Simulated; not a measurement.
# CrAuS2: the cost of one run

Computed with an electronic-structure code (DFT PBE+U (U_eff = 3.7 eV on Cr 3d), scalar-relativistic, plane waves, PAW, unless a step's input says otherwise).

These runs use a low cutoff (300 eV) and a coarse mesh on purpose, to show what cheap settings give: their numbers aren't properties of the material.

## (1) Starting point

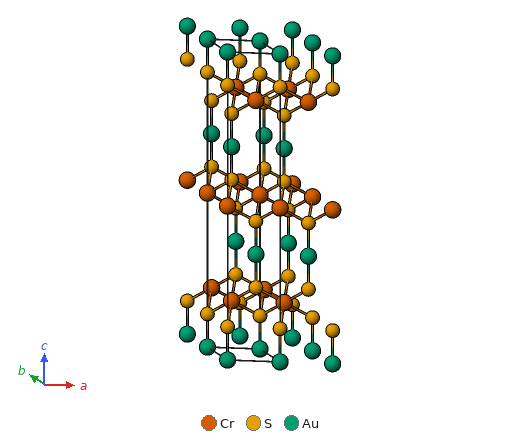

The starting structure, seen slightly off an axis (chromium orange, sulfur amber, gold teal). 2×2×1 cells are drawn. Atoms on the faces are drawn again on the opposite ones. The cell drawn here is the conventional one.

As a file:

```
CELL_PARAMETERS angstrom
1.77062 1.02227 7.10803
-1.77062 1.02227 7.10803
0.00000 -2.04454 7.10803
ATOMIC_POSITIONS crystal
Cr 0.50000 0.50000 0.50000
S 0.89232 0.89232 0.89232
S 0.10768 0.10768 0.10768
Au 0.00000 0.00000 0.00000
```

The moments start at Cr 3.00 μB.

## (2) First run, at the start cell

Input file input.yaml:

```yaml
crystal:
  lattice:
    - [1.77062086, 1.0222684302, 7.1080330971]
    - [-1.77062086, 1.0222684302, 7.1080330971]
    - [0.0, -2.0445368604, 7.1080330971]
  atoms:
    - { symbol: Cr, position: [0.5, 0.5, 0.5], spin: 3.0 }
    - { symbol: S, position: [0.89231846, 0.89231846, 0.89231846] }
    - { symbol: S, position: [0.10768154, 0.10768154, 0.10768154] }
    - { symbol: Au, position: [0.0, 0.0, 0.0] }
basis:
  ecutwfc: 300
  ecutrho_ratio: 4
kpoints:
  mp_grid: { grid: [5, 5, 5] }
hamiltonian:
  xc: pbe
  hubbard: { sites: [{ species: Cr, l: d, u_eff: 3.7 }] }
scf:
  occupations: { method: gaussian, width: 0.05 }
output:
  forces: true
  stress: true
  eigenvalues: true
  populations: true
  hubbard: { sites: [{ species: Cr, l: d }] }
magnetization:
  spin_polarized: true
```

Started as:

```sh
$ dft run input.yaml --threads 2 --pin off --max-ram 5120MiB --backend cpu --events-out ev --progress --plain --runs-dir out
```

Q: Estimate wall time and peak memory on 2 threads of Arm Neoverse V1, shared host.

About 5.4 s, with a peak of 0.39 GiB.
